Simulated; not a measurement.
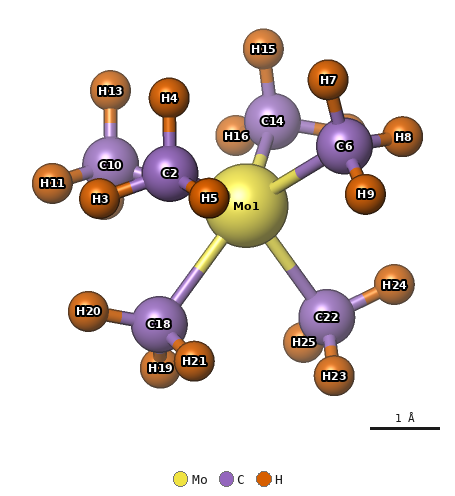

Fig. 1: The structure as given in the input (ball-and-stick view, seen at a tilt; atoms are numbered from 1 in the order of the input). Sticks mark near contacts. Bond lengths as drawn: C–H 1.10 to 1.11 Å and C–Mo 2.11 to 2.19 Å.

C$_{6}$H$_{18}$Mo (charge −1): geometry relaxation

The run: geometry relaxation of C$_{6}$H$_{18}$Mo, charge −1, multiplicity 2. Method and program: UKS r2SCAN-D4/def2-SVPD.

The geometry: r2SCAN-D4/def2-SVP start. Figures and captions count atoms from 1; the log counts them from 0 in places.

### Input file
```yaml
crystal:
  periodic: [false, false, false]
  atoms:
    - {symbol: Mo, position_ang: [-0.000810, -0.001616, -0.226101]}
    - {symbol: C, position_ang: [1.537227, 0.068275, 1.324780]}
    - {symbol: H, position_ang: [1.202396, -0.017310, 2.365786]}
    - {symbol: H, position_ang: [2.016442, 1.053462, 1.180739]}
    - {symbol: H, position_ang: [2.284508, -0.715538, 1.116014]}
    - {symbol: C, position_ang: [1.819079, -0.045355, -1.302323]}
    - {symbol: H, position_ang: [2.570656, 0.724022, -1.074538]}
    - {symbol: H, position_ang: [1.459565, 0.101005, -2.340769]}
    - {symbol: H, position_ang: [2.288619, -1.041309, -1.236629]}
    - {symbol: C, position_ang: [-0.823153, 1.296936, 1.326853]}
    - {symbol: H, position_ang: [-0.576340, 1.052057, 2.367135]}
    - {symbol: H, position_ang: [-1.916332, 1.215182, 1.187559]}
    - {symbol: H, position_ang: [-0.522789, 2.336786, 1.115135]}
    - {symbol: C, position_ang: [-0.872504, 1.598527, -1.299139]}
    - {symbol: H, position_ang: [-0.227151, 2.491710, -1.244771]}
    - {symbol: H, position_ang: [-1.906418, 1.885140, -1.060047]}
    - {symbol: H, position_ang: [-0.838173, 1.208916, -2.336462]}
    - {symbol: C, position_ang: [-0.704462, -1.359883, 1.334836]}
    - {symbol: H, position_ang: [-1.756972, -1.619210, 1.131513]}
    - {symbol: H, position_ang: [-0.607975, -1.021342, 2.373710]}
    - {symbol: H, position_ang: [-0.088791, -2.266475, 1.193029]}
    - {symbol: C, position_ang: [-0.956447, -1.559585, -1.289584]}
    - {symbol: H, position_ang: [-0.682845, -2.596887, -1.049665]}
    - {symbol: H, position_ang: [-0.644806, -1.337089, -2.329906]}
    - {symbol: H, position_ang: [-2.052514, -1.450409, -1.227137]}
basis:
  gaussian: {orbitals: def2-SVPD}
total_charge: -1
magnetization: {spin_polarized: true, initial_magnetization: 1}
hamiltonian: {xc: r2scan, dispersion: d4}
scf: {lower_state_search: "off"}
output: {orbitals: {seedname: orbitals}}
relax: {f_tol: 0.02, max_steps: 100}
```

Machine: 4 threads of Arm Neoverse V2, 23 GiB of memory available, shared host.

Command:
```bash
dft run in.yaml --threads 4 --pin off --events-out ev --progress --plain --max-ram 4787MiB
```

### What the program printed
```
Functional definition: r2SCAN
  name "r2SCAN"
  cite "Furness, Kaplan, Ning, Perdew & Sun, J. Phys. Chem. Lett. 11, 8208 (2020) doi:10.1021/acs.jpclett.0c02405"
  cite "Furness, Kaplan, Ning, Perdew & Sun, J. Phys. Chem. Lett. 11, 9248 (2020) doi:10.1021/acs.jpclett.0c03077"
  parent r2scan
  parameter k0 = 0.174
  parameter k1 = 0.065
  parameter a1 = 4.9479
  exchange = r2scan_x(k0 = k0, k1 = k1, a1 = a1)
  correlation = r2scan_c
these checks for a lower state are left out or cut short: stability, starts, cluster_reference, orbital_swaps, neighbouring_geometries, increment
2472 factors; their error is unknown
mean field evaluation 1: about -8336.7956 eV, gradient 7.3e1 eV
mean field evaluation 2: about -8228.3153 eV, gradient 1.6e2 eV
mean field evaluation 4: about -8359.3376 eV, gradient 2.5e1 eV
mean field evaluation 8: about -8362.4114 eV, gradient 5.2e-1 eV
mean field evaluation 16: about -8362.3111 eV, gradient 4.9e-3 eV
mean field -8362.31110995 eV, -307.3092651127 hartree, gradient 3.3e-6 eV, S^2 0.762032; 0 other end points of the search recorded, 0 dependent functions left out
the calculation of the forces begins
reference -8362.31114509 eV, -307.3092664040 hartree; 35, 34 occupied and 263, 264 virtual orbitals, 2472 factors
relax step   1: F+E_penalty+E_count = -8362.52180005 eV  Δ(F+E_penalty+E_count) = +0.000e0 eV  max|allowed force component| = 3.908e0 eV/Å  Δτ_max = 0.0000 Å  (25 SCF iters, accepted)
these checks for a lower state are left out or cut short: stability, starts, cluster_reference, orbital_swaps, neighbouring_geometries, increment
2472 factors; their error is unknown
mean field evaluation 32: about -8362.9808 eV, gradient 2.1e0 eV
mean field -8362.99789395 eV, -307.3345039592 hartree, gradient 2.2e-6 eV, S^2 0.774231; 0 other end points of the search recorded, 0 dependent functions left out
the calculation of the forces begins
reference -8362.99792451 eV, -307.3345050821 hartree; 35, 34 occupied and 263, 264 virtual orbitals, 2472 factors
relax step   2: F+E_penalty+E_count = -8363.20431854 eV  Δ(F+E_penalty+E_count) = -6.825e-1 eV  max|allowed force component| = 6.395e-1 eV/Å  Δτ_max = 0.1912 Å  (31 SCF iters, accepted)
these checks for a lower state are left out or cut short: stability, starts, cluster_reference, orbital_swaps, neighbouring_geometries, increment
2472 factors; their error is unknown
mean field -8363.03510958 eV, -307.3358716082 hartree, gradient 2.2e-6 eV, S^2 0.771871; 0 other end points of the search recorded, 0 dependent functions left out
the calculation of the forces begins
reference -8363.03514068 eV, -307.3358727511 hartree; 35, 34 occupied and 263, 264 virtual orbitals, 2472 factors
relax step   3: F+E_penalty+E_count = -8363.24178567 eV  Δ(F+E_penalty+E_count) = -3.747e-2 eV  max|allowed force component| = 2.504e-1 eV/Å  Δτ_max = 0.1335 Å  (29 SCF iters, accepted)
these checks for a lower state are left out or cut short: stability, starts, cluster_reference, orbital_swaps, neighbouring_geometries, increment
2472 factors; their error is unknown
mean field -8363.07300023 eV, -307.3372640640 hartree, gradient 4.7e-6 eV, S^2 0.774419; 0 other end points of the search recorded, 0 dependent functions left out
the calculation of the forces begins
reference -8363.07303096 eV, -307.3372651933 hartree; 35, 34 occupied and 263, 264 virtual orbitals, 2472 factors
relax step   4: F+E_penalty+E_count = -8363.27924789 eV  Δ(F+E_penalty+E_count) = -3.746e-2 eV  max|allowed force component| = 3.680e-2 eV/Å  Δτ_max = 0.0849 Å  (24 SCF iters, accepted)
these checks for a lower state are left out or cut short: stability, starts, cluster_reference, orbital_swaps, neighbouring_geometries, increment
2472 factors; their error is unknown
mean field -8363.07430684 eV, -307.3373120809 hartree, gradient 2.1e-6 eV, S^2 0.773724; 0 other end points of the search recorded, 0 dependent functions left out
the calculation of the forces begins
reference -8363.07433750 eV, -307.3373132079 hartree; 35, 34 occupied and 263, 264 virtual orbitals, 2472 factors
relax step   5: F+E_penalty+E_count = -8363.28072322 eV  Δ(F+E_penalty+E_count) = -1.475e-3 eV  max|allowed force component| = 1.734e-2 eV/Å  Δτ_max = 0.0270 Å  (23 SCF iters, accepted)
```

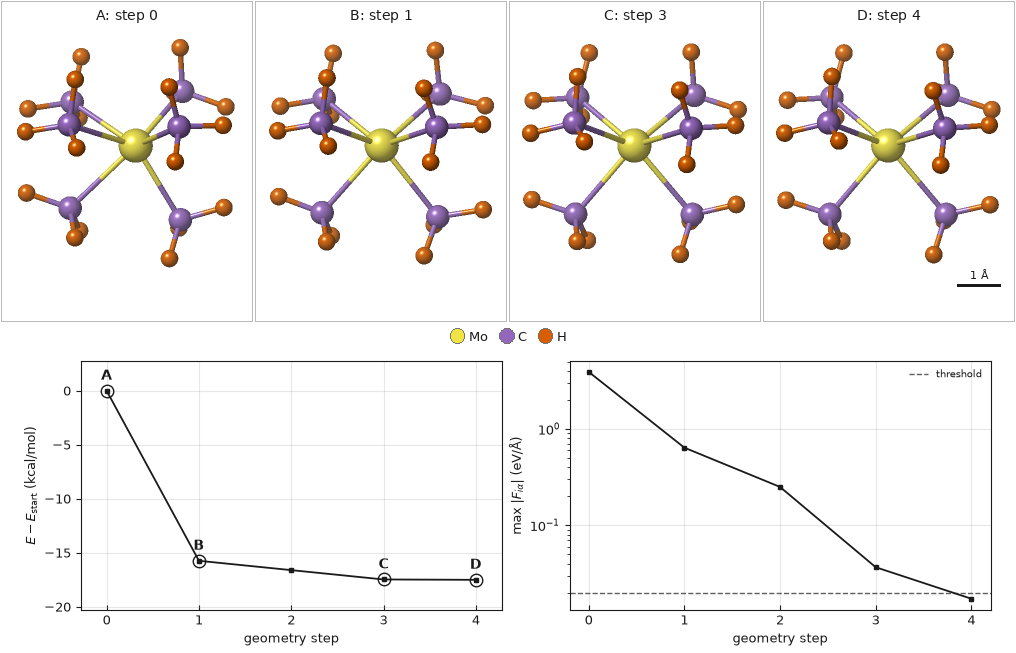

Fig. 2: Frames of the relaxation (ball-and-stick view, seen at a tilt) above the curves, on which the letters mark them (the first geometry is step 0 here and step 1 in the log).

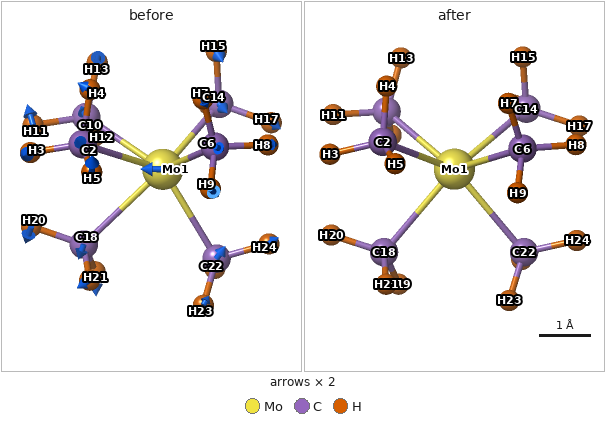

Fig. 3: Before (left) and after (right) the relaxation, at one scale (ball-and-stick view, seen at a tilt). The blue arrows give the displacements, magnified 2 times. The energy falls by 17.5 kcal/mol in 4 geometry steps. The largest force component goes from 3.9 to 0.017 eV/Å. H5 moves most after the best rigid fit: 0.26 Å. By element the largest moves are H 0.26 Å, Mo 0.23 Å, C 0.17 Å. Distances before and after: Mo1–C14 2.115 → 2.186 Å, C10–H11 1.097 → 1.103 Å, C14–H17 1.109 → 1.103 Å, C14–H15 1.103 → 1.107 Å. Among the angles that change: C6–Mo1–C22 96.8° → 84.2°, C6–Mo1–C14 96.4° → 84.2°, Mo1–C6–H8 101.2° → 113.0°. (Atoms are counted from 1 in the order of the input.)

```
Total energy: -8363.28075389 eV, -307.3448988700 hartree
Atom 0 at     0.000022    -0.000253    -0.000436 Å, force    -0.000239    -0.000274     0.000339 eV/Å
Atom 1 at     1.694127     0.070966     1.378819 Å, force    -0.010989     0.013732     0.003523 eV/Å
Atom 2 at     1.404159    -0.110598     2.427873 Å, force     0.002086     0.000859     0.004456 eV/Å
Atom 3 at     2.086707     1.103776     1.304446 Å, force    -0.002276    -0.002458     0.002820 eV/Å
Atom 4 at     2.516709    -0.611996     1.104929 Å, force     0.000148    -0.002311    -0.002149 eV/Å
Atom 5 at     1.687825    -0.048157    -1.388683 Å, force    -0.011384    -0.013054    -0.002998 eV/Å
Atom 6 at     2.499264     0.650332    -1.120570 Å, force     0.000316     0.002036     0.002176 eV/Å
Atom 7 at     1.389910     0.125329    -2.436887 Å, force     0.001109    -0.000381    -0.003977 eV/Å
Atom 8 at     2.099666    -1.073328    -1.313246 Å, force    -0.003576     0.001779    -0.003367 eV/Å
Atom 9 at    -0.900517     1.432503     1.383027 Å, force    -0.006056    -0.016017     0.003639 eV/Å
Atom 10 at    -0.591851     1.273169     2.430362 Å, force    -0.002050     0.001202     0.004173 eV/Å
Atom 11 at    -1.991721     1.256244     1.315566 Å, force     0.003370    -0.000813     0.002638 eV/Å
Atom 12 at    -0.721819     2.486052     1.106967 Å, force     0.001941     0.001429    -0.002141 eV/Å
Atom 13 at    -0.809620     1.484421    -1.385288 Å, force     0.017337    -0.002992    -0.003551 eV/Å
Atom 14 at    -0.124684     2.351812    -1.315840 Å, force    -0.000484    -0.003761    -0.003197 eV/Å
Atom 15 at    -1.817374     1.841146    -1.110831 Å, force    -0.002136    -0.001270     0.002194 eV/Å
Atom 16 at    -0.818784     1.138016    -2.432908 Å, force     0.000015     0.001351    -0.003950 eV/Å
Atom 17 at    -0.783058    -1.494577     1.389476 Å, force     0.016946     0.003050     0.003487 eV/Å
Atom 18 at    -1.786791    -1.865973     1.119816 Å, force    -0.001758     0.000827    -0.002161 eV/Å
Atom 19 at    -0.792876    -1.146552     2.436544 Å, force     0.000000    -0.002146     0.004296 eV/Å
Atom 20 at    -0.086001    -2.352143     1.318609 Å, force    -0.000673     0.003378     0.002635 eV/Å
Atom 21 at    -0.888721    -1.445763    -1.378110 Å, force    -0.005920     0.016488    -0.003465 eV/Å
Atom 22 at    -0.692780    -2.496534    -1.103132 Å, force     0.002156    -0.001306     0.002011 eV/Å
Atom 23 at    -0.589885    -1.282266    -2.427649 Å, force    -0.001127    -0.000805    -0.004124 eV/Å
Atom 24 at    -1.981896    -1.285616    -1.302835 Å, force     0.003243     0.001456    -0.003309 eV/Å
Dipole moment:    -0.000039     0.000088    -0.000070 e Å
Checks for a lower state left out: stability, starts, cluster_reference, orbital_swaps, neighbouring_geometries, increment
```

### Trajectory as extended XYZ (Å, eV, eV/Å), 4 of the 5 frames kept, from step=1 to step=5
```
25
Properties=species:S:1:pos:R:3:forces:R:3 step=1 energy=-8362.52180
Mo   -0.0008   -0.0016   -0.2261    0.0076   0.0213   3.9076
C     1.5372    0.0683    1.3248    0.4325  -0.0381  -0.2002
H     1.2024   -0.0173    2.3658    0.0015  -0.0021   0.0437
H     2.0164    1.0535    1.1807    0.1294   0.0172   0.0742
H     2.2845   -0.7155    1.1160    0.1717   0.0376   0.0927
C     1.8191   -0.0454   -1.3023   -0.1270   0.0905  -1.2039
H     2.5707    0.7240   -1.0745    0.0465  -0.0123   0.0980
H     1.4596    0.1010   -2.3408    0.3696  -0.0256  -0.2454
H     2.2886   -1.0413   -1.2366    0.0062  -0.0191   0.0303
C    -0.8232    1.2969    1.3269   -0.1890   0.3866  -0.1994
H    -0.5763    1.0521    2.3671    0.0048   0.0009   0.0460
H    -1.9163    1.2152    1.1876   -0.0790   0.1048   0.0766
H    -0.5228    2.3368    1.1151   -0.1167   0.1284   0.0905
C    -0.8725    1.5985   -1.2991   -0.0199  -0.1566  -1.2042
H    -0.2272    2.4917   -1.2448    0.0134   0.0155   0.0237
H    -1.9064    1.8851   -1.0600   -0.0131   0.0450   0.1032
H    -0.8382    1.2089   -2.3365   -0.1593   0.3334  -0.2448
C    -0.7045   -1.3599    1.3348   -0.2488  -0.3639  -0.1967
H    -1.7570   -1.6192    1.1315   -0.0529  -0.1670   0.0911
H    -0.6080   -1.0213    2.3737   -0.0052   0.0013   0.0429
H    -0.0888   -2.2665    1.1930   -0.0505  -0.1222   0.0787
C    -0.9564   -1.5596   -1.2896    0.1372   0.0561  -1.1902
H    -0.6828   -2.5969   -1.0497   -0.0331  -0.0335   0.1008
H    -0.6448   -1.3371   -2.3299   -0.2064  -0.3020  -0.2410
H    -2.0525   -1.4504   -1.2271   -0.0194   0.0038   0.0256
25
Properties=species:S:1:pos:R:3:forces:R:3 step=2 energy=-8363.20432
Mo   -0.0003   -0.0002   -0.0349   -0.0008  -0.0199  -0.6395
C     1.6506    0.0696    1.3727    0.0073  -0.0024  -0.0942
H     1.2923   -0.0206    2.4063    0.0985  -0.0043   0.1622
H     2.1132    1.0634    1.2322    0.0771  -0.0138   0.0633
H     2.4079   -0.7053    1.1690    0.0742   0.0437   0.0057
C     1.7417   -0.0321   -1.3865   -0.1805   0.0770  -0.2497
H     2.5057    0.7091   -1.0913   -0.0097   0.0037  -0.0281
H     1.5102    0.1083   -2.4690   -0.0316  -0.0421   0.3650
H     2.2074   -1.0284   -1.2664   -0.0238  -0.0433  -0.0104
C    -0.8811    1.3937    1.3756   -0.0004   0.0118  -0.0913
H    -0.6172    1.1311    2.4083   -0.0451   0.0886   0.1616
H    -1.9735    1.2940    1.2409   -0.0251   0.0729   0.0637
H    -0.5929    2.4374    1.1678   -0.0749   0.0442   0.0070
C    -0.8458    1.5252   -1.3836    0.0168  -0.1928  -0.2437
H    -0.1984    2.4160   -1.2767    0.0492   0.0037  -0.0107
H    -1.8604    1.8357   -1.0764    0.0021  -0.0116  -0.0312
H    -0.8695    1.2492   -2.4644    0.0575  -0.0056   0.3613
C    -0.7598   -1.4590    1.3831   -0.0068   0.0013  -0.0928
H    -1.8094   -1.7314    1.1836    0.0008  -0.0859   0.0053
H    -0.6573   -1.0968    2.4143   -0.0532  -0.0844   0.1633
H    -0.1285   -2.3558    1.2466   -0.0503  -0.0570   0.0639
C    -0.9066   -1.4998   -1.3724    0.1575   0.1130  -0.2498
H    -0.6632   -2.5326   -1.0658    0.0093   0.0074  -0.0284
H    -0.6637   -1.3833   -2.4549   -0.0204   0.0538   0.3558
H    -2.0013   -1.3874   -1.2581   -0.0276   0.0422  -0.0085
25
Properties=species:S:1:pos:R:3:forces:R:3 step=4 energy=-8363.27925
Mo    0.0001   -0.0006   -0.0035   -0.0008   0.0000   0.0127
C     1.6895    0.0677    1.3846   -0.0172  -0.0116  -0.0361
H     1.3897   -0.1100    2.4310    0.0021  -0.0020   0.0157
H     2.0948    1.0951    1.3135    0.0040   0.0113  -0.0099
H     2.5045   -0.6269    1.1178    0.0133  -0.0001  -0.0095
C     1.6870   -0.0456   -1.3958   -0.0115   0.0122   0.0323
H     2.4858    0.6698   -1.1335    0.0079  -0.0016   0.0076
H     1.3847    0.1184   -2.4439   -0.0060   0.0022  -0.0108
H     2.1185   -1.0619   -1.3176   -0.0030  -0.0104   0.0080
C    -0.8954    1.4293    1.3895    0.0195  -0.0070  -0.0368
H    -0.5837    1.2597    2.4338   -0.0005   0.0022   0.0155
H    -1.9884    1.2673    1.3269   -0.0113  -0.0032  -0.0115
H    -0.7028    2.4820    1.1201   -0.0065   0.0110  -0.0098
C    -0.8103    1.4823   -1.3926   -0.0059  -0.0166   0.0324
H    -0.1389    2.3595   -1.3226    0.0103   0.0045   0.0089
H    -1.8246    1.8242   -1.1231   -0.0029   0.0066   0.0086
H    -0.8117    1.1355   -2.4398    0.0017  -0.0062  -0.0111
C    -0.7839   -1.4893    1.3955   -0.0022   0.0211  -0.0366
H    -1.7943   -1.8464    1.1323   -0.0065  -0.0119  -0.0090
H    -0.7859   -1.1343    2.4397   -0.0014  -0.0005   0.0158
H    -0.0996   -2.3566    1.3289    0.0086  -0.0072  -0.0115
C    -0.8868   -1.4461   -1.3847    0.0175   0.0041   0.0315
H    -0.6749   -2.4951   -1.1146   -0.0043  -0.0065   0.0075
H    -0.5920   -1.2757   -2.4339    0.0044   0.0033  -0.0115
H    -1.9815   -1.3021   -1.3078   -0.0093   0.0062   0.0075
25
Properties=species:S:1:pos:R:3:forces:R:3 step=5 energy=-8363.28072
Mo    0.0000   -0.0003   -0.0004   -0.0002  -0.0003   0.0003
C     1.6941    0.0710    1.3788   -0.0110   0.0137   0.0035
H     1.4042   -0.1106    2.4279    0.0021   0.0009   0.0045
H     2.0867    1.1038    1.3044   -0.0023  -0.0025   0.0028
H     2.5167   -0.6120    1.1049    0.0001  -0.0023  -0.0021
C     1.6878   -0.0482   -1.3887   -0.0114  -0.0131  -0.0030
H     2.4993    0.6503   -1.1206    0.0003   0.0020   0.0022
H     1.3899    0.1253   -2.4369    0.0011  -0.0004  -0.0040
H     2.0997   -1.0733   -1.3132   -0.0036   0.0018  -0.0034
C    -0.9005    1.4325    1.3830   -0.0061  -0.0160   0.0036
H    -0.5919    1.2732    2.4304   -0.0021   0.0012   0.0042
H    -1.9917    1.2562    1.3156    0.0034  -0.0008   0.0026
H    -0.7218    2.4861    1.1070    0.0019   0.0014  -0.0021
C    -0.8096    1.4844   -1.3853    0.0173  -0.0030  -0.0036
H    -0.1247    2.3518   -1.3158   -0.0005  -0.0038  -0.0032
H    -1.8174    1.8411   -1.1108   -0.0021  -0.0013   0.0022
H    -0.8188    1.1380   -2.4329    0.0000   0.0014  -0.0040
C    -0.7831   -1.4946    1.3895    0.0169   0.0031   0.0035
H    -1.7868   -1.8660    1.1198   -0.0018   0.0008  -0.0022
H    -0.7929   -1.1466    2.4365    0.0000  -0.0021   0.0043
H    -0.0860   -2.3521    1.3186   -0.0007   0.0034   0.0026
C    -0.8887   -1.4458   -1.3781   -0.0059   0.0165  -0.0035
H    -0.6928   -2.4965   -1.1031    0.0022  -0.0013   0.0020
H    -0.5899   -1.2823   -2.4276   -0.0011  -0.0008  -0.0041
H    -1.9819   -1.2856   -1.3028    0.0032   0.0015  -0.0033
```

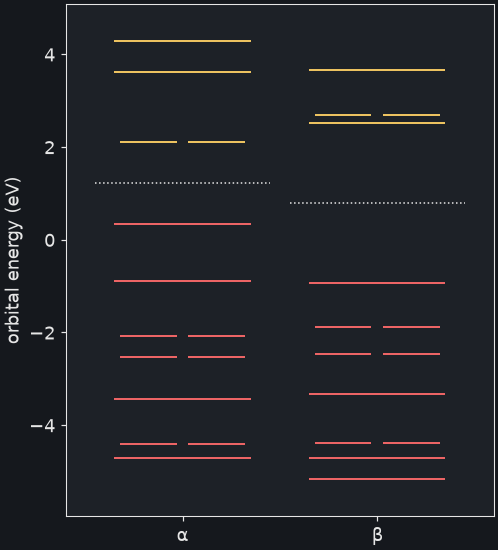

Fig. 4: Orbital energies near the frontier for α and β spins; the dotted line parts filled from empty levels, and levels within 0.02 eV of each other stand side by side. α: highest filled 0.35 eV, lowest empty 2.10 eV, 1.75 eV apart; β: highest filled −0.93 eV, lowest empty 2.51 eV, 3.44 eV apart.

### Summary

| quantity | value |
| --- | --- |
| outcome | converged |
| total energy | −8363.2808 eV |
| mean-field energy | −8363.0743 eV |
| dispersion energy | −0.2064 eV |
| ⟨S²⟩ | 0.774 |
| HOMO (either spin) | 0.35 eV |
| LUMO (either spin) | 2.10 eV |
| largest force (length of the vector) at the end | 0.018 eV/Å |
| wall time | 63 s (CPU time 4 min) |
| peak memory | 0.64 GiB |

### Remarks

The highest filled orbital lies above zero: either the extra electron isn't bound at this level, or the self-interaction error of the functional lifts the level.
